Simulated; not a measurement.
The calculation's input:

```
crystal:
  lattice:
    - [11.2841860986, 0.0, 0.0]
    - [-5.6420930493, 9.7723918223, 0.0]
    - [0.0, 0.0, 4.5404377205]
  atoms:
    - { symbol: Sr, position: [0.0, 0.0, 0.0] }
basis:
  ecutwfc: 420
kpoints:
  mp_grid: { grid: [6, 6, 8] }
hamiltonian:
  xc: pbe
scf:
  occupations: { method: gaussian, width: 0.05 }
output:
  forces: true
  stress: true
  eigenvalues: true
  populations: true
  write_density: true
  write_potential: true
  elf: true
  volumetric_format: npy
```

Launched as:

```sh
dft run input.yaml --threads 1 --pin off --max-ram 1331MiB --backend cpu --events-out ev --progress --plain --runs-dir out
```

Below, planes, directions and counts refer to the conventional cell (a = 11.28 Å, b = 11.28 Å, c = 4.54 Å, α = 90.00°, β = 90.00°, γ = 120.00°).

Space group P6/mmm; a structure from a database of computed crystals, not necessarily the ambient phase; changed on purpose from its base cell (functional PBE, strained and moved within the space group).

Level of theory: DFT PBE, scalar-relativistic, plane waves, PAW.

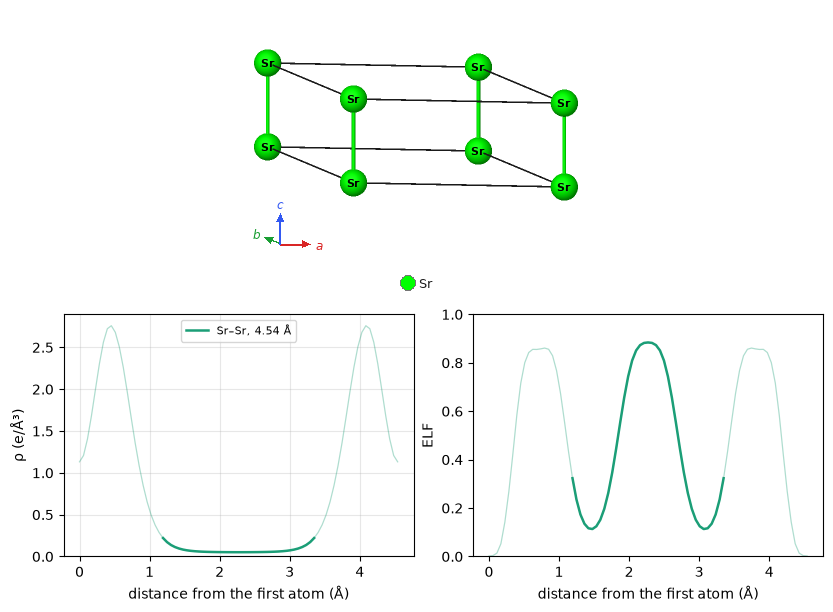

Sr. Valence pseudo-density and ELF along straight lines between neighbouring atoms. Thin, pale parts lie inside the atomic spheres. The structure is drawn too.

Core electrons are frozen (PAW), and the valence fields are smoothed inside the atomic spheres.

> What can be read from the curves?

Sr–Sr (4.54 Å): ρ is about 0.05 e/Å³ halfway; the ELF peaks at about 0.90 between the atoms.

The PBE single point behind this took 15 s of wall time on one thread (processor not recorded). The program was a development build.
